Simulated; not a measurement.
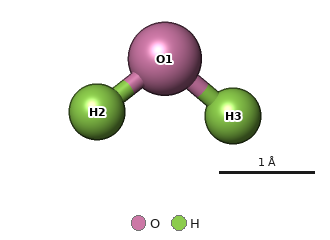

**Figure 1.** The input geometry (ball-and-stick view, seen at an oblique angle; atoms are numbered from 1 in the order of the input). Bond lengths as drawn: H–O 0.96 Å.

# Geometry relaxation of H$_{2}$O

H$_{2}$O, computed with RKS PBE0-D4/def2-TZVP.

Figures and captions count atoms from 1; the log counts them from 0 in places.

**The program's output**
```
Functional definition: PBE0
  name "PBE0"
  cite "Adamo & Barone, J. Chem. Phys. 110, 6158 (1999) doi:10.1063/1.478522"
  cite "Perdew, Burke & Ernzerhof, Phys. Rev. Lett. 77, 3865 (1996) doi:10.1103/PhysRevLett.77.3865"
  parent pbe
  parameter a = 0.25
  parameter kappa = 0.804
  parameter beta = 0.06672455060314922
  exchange = (1 - a)*pbe_x(kappa = kappa, mu = beta*pi^2/3) + a*exact_x
  correlation = pbe_c(beta = beta)
239 factors; their error is unknown
mean field evaluation 1: about -2074.4211 eV, gradient 5.0e1 eV
mean field evaluation 2: about -2069.6157 eV, gradient 7.2e1 eV
mean field evaluation 4: about -2078.3292 eV, gradient 1.6e-1 eV
mean field evaluation 8: about -2078.3328 eV, gradient 2.6e-1 eV
mean field -2078.33284865 eV, -76.3773234432 hartree, gradient 1.3e-5 eV, S^2 0.000000; 0 other end points of the search recorded, 0 dependent functions left out
the calculation of the forces begins
reference -2078.33286266 eV, -76.3773239582 hartree; 5, 5 occupied and 38, 38 virtual orbitals, 239 factors
relax step   1: F+E_penalty+E_count = -2078.33710554 eV  Δ(F+E_penalty+E_count) = +0.000e0 eV  max|allowed force component| = 1.051e-1 eV/Å  Δτ_max = 0.0000 Å  (22 SCF iters, accepted)
these checks for a lower state are left out or cut short: starts, cluster_reference, orbital_swaps, neighbouring_geometries, increment
239 factors; their error is unknown
mean field evaluation 16: about -2078.3294 eV, gradient 2.9e-1 eV
mean field -2078.33304871 eV, -76.3773307952 hartree, gradient 1.2e-5 eV, S^2 0.000000; 0 other end points of the search recorded, 0 dependent functions left out
the calculation of the forces begins
reference -2078.33306271 eV, -76.3773313097 hartree; 5, 5 occupied and 38, 38 virtual orbitals, 239 factors
relax step   2: F+E_penalty+E_count = -2078.33730367 eV  Δ(F+E_penalty+E_count) = -1.981e-4 eV  max|allowed force component| = 2.486e-2 eV/Å  Δτ_max = 0.0020 Å  (27 SCF iters, accepted)
these checks for a lower state are left out or cut short: starts, cluster_reference, orbital_swaps, neighbouring_geometries, increment
239 factors; their error is unknown
mean field -2078.33307507 eV, -76.3773317642 hartree, gradient 1.2e-5 eV, S^2 0.000000; 0 other end points of the search recorded, 0 dependent functions left out
the calculation of the forces begins
reference -2078.33308907 eV, -76.3773322786 hartree; 5, 5 occupied and 38, 38 virtual orbitals, 239 factors
relax step   3: F+E_penalty+E_count = -2078.33733022 eV  Δ(F+E_penalty+E_count) = -2.655e-5 eV  max|allowed force component| = 1.110e-2 eV/Å  Δτ_max = 0.0010 Å  (28 SCF iters, accepted)
these checks for a lower state are left out or cut short: starts, cluster_reference, orbital_swaps, neighbouring_geometries, increment
239 factors; their error is unknown
mean field evaluation 32: about -2078.3295 eV, gradient 2.5e-1 eV
mean field -2078.33307681 eV, -76.3773318281 hartree, gradient 1.2e-5 eV, S^2 0.000000; 0 other end points of the search recorded, 0 dependent functions left out
the calculation of the forces begins
reference -2078.33309082 eV, -76.3773323428 hartree; 5, 5 occupied and 38, 38 virtual orbitals, 239 factors
relax step   4: F+E_penalty+E_count = -2078.33733263 eV  Δ(F+E_penalty+E_count) = -2.409e-6 eV  max|allowed force component| = 9.133e-5 eV/Å  Δτ_max = 0.0003 Å  (27 SCF iters, accepted)
```

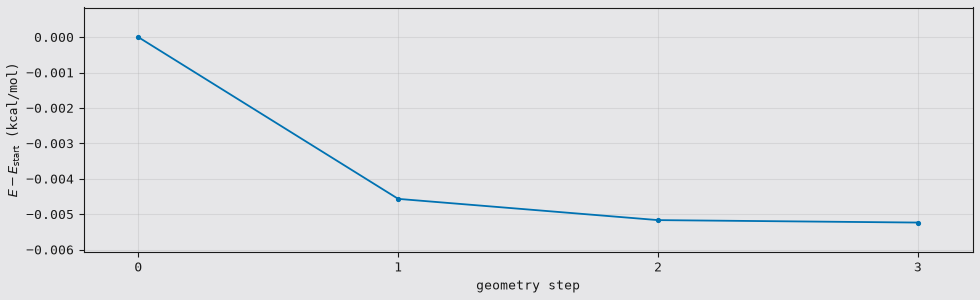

**Figure 2.** Progress of the relaxation, step by step (the first geometry is step 0 here and step 1 in the log). The atoms keep their places after the best rigid fit (all moves are under 0.005 Å). After 3 geometry steps the energy has fallen by 0.01 kcal/mol. The largest force component goes from 0.11 to under 0.0001 eV/Å.

```
239 factors; their error is unknown
mean field -2078.33307681 eV, -76.3773318281 hartree, gradient 1.2e-5 eV, S^2 0.000000; 1 other end points of the search recorded, 0 dependent functions left out
the calculation of the forces begins
reference -2078.33309082 eV, -76.3773323428 hartree; 5, 5 occupied and 38, 38 virtual orbitals, 239 factors
Total energy: -2078.33734664 eV, -76.3774887413 hartree
Atom 0 at     0.492968     1.380229     1.630388 Å, force     0.000091    -0.000058     0.000051 eV/Å
Atom 1 at     1.238881     1.975947     1.727988 Å, force    -0.000008    -0.000006    -0.000001 eV/Å
Atom 2 at    -0.194467     1.907179     1.217416 Å, force    -0.000083     0.000064    -0.000050 eV/Å
Dipole moment:     0.021563     0.413959    -0.116287 e Å
```

**Trajectory as extended XYZ (Å, eV, eV/Å), 4 frames, from step=1 to step=4**
```
3
Properties=species:S:1:pos:R:3:forces:R:3 step=1 energy=-2078.33711
O     0.4937    1.3815    1.6303   -0.0749   0.0243  -0.0351
H     1.2412    1.9752    1.7291   -0.0302   0.0143  -0.0155
H    -0.1974    1.9067    1.2165    0.1051  -0.0385   0.0505
3
Properties=species:S:1:pos:R:3:forces:R:3 step=2 energy=-2078.33730
O     0.4931    1.3810    1.6302   -0.0168  -0.0123  -0.0025
H     1.2398    1.9755    1.7285   -0.0081   0.0117  -0.0065
H    -0.1956    1.9068    1.2171    0.0249   0.0006   0.0090
3
Properties=species:S:1:pos:R:3:forces:R:3 step=3 energy=-2078.33733
O     0.4930    1.3805    1.6303    0.0024  -0.0111   0.0042
H     1.2391    1.9758    1.7281   -0.0001   0.0044  -0.0014
H    -0.1946    1.9070    1.2174   -0.0023   0.0067  -0.0028
3
Properties=species:S:1:pos:R:3:forces:R:3 step=4 energy=-2078.33733
O     0.4930    1.3802    1.6304    0.0001  -0.0001   0.0001
H     1.2389    1.9759    1.7280    0.0000   0.0000   0.0000
H    -0.1945    1.9072    1.2174   -0.0001   0.0001  -0.0001
```

The run was set up as follows.

**Input**
```yaml
crystal:
  periodic: [false, false, false]
  atoms:
    - {symbol: O, position_ang: [0.493661, 1.381461, 1.630275]}
    - {symbol: H, position_ang: [1.241154, 1.975210, 1.729051]}
    - {symbol: H, position_ang: [-0.197433, 1.906683, 1.216465]}
basis:
  gaussian: {orbitals: def2-TZVP}
hamiltonian: {xc: pbe0, dispersion: d4}
relax: {f_tol: 0.005, max_steps: 200}
```

Run as:
```bash
dft run in.yaml --threads 8 --pin off --events-out ev --progress --plain --max-ram 19148MiB
```

**Key numbers**

| quantity | value |
| --- | --- |
| outcome | converged |
| total energy | −2078.3373 eV |
| mean-field energy | −2078.3331 eV |
| dispersion energy | −0.0043 eV |
| SCF solution under orbital rotations | stable |
| largest force (length of the vector) at the end | under 0.001 eV/Å |
| dipole moment | 2.07 D |
| hardware | 8 threads of Intel Xeon, 31 GiB of memory available, shared host |
| peak memory | 0.54 GiB |

Time and hardware: the PBE0-D4/def2-TZVP relaxation behind this (3 atoms in its input) took 0.3 s on 8 threads of Intel Xeon 6975P-C. The machine was shared, and the program was a development build.
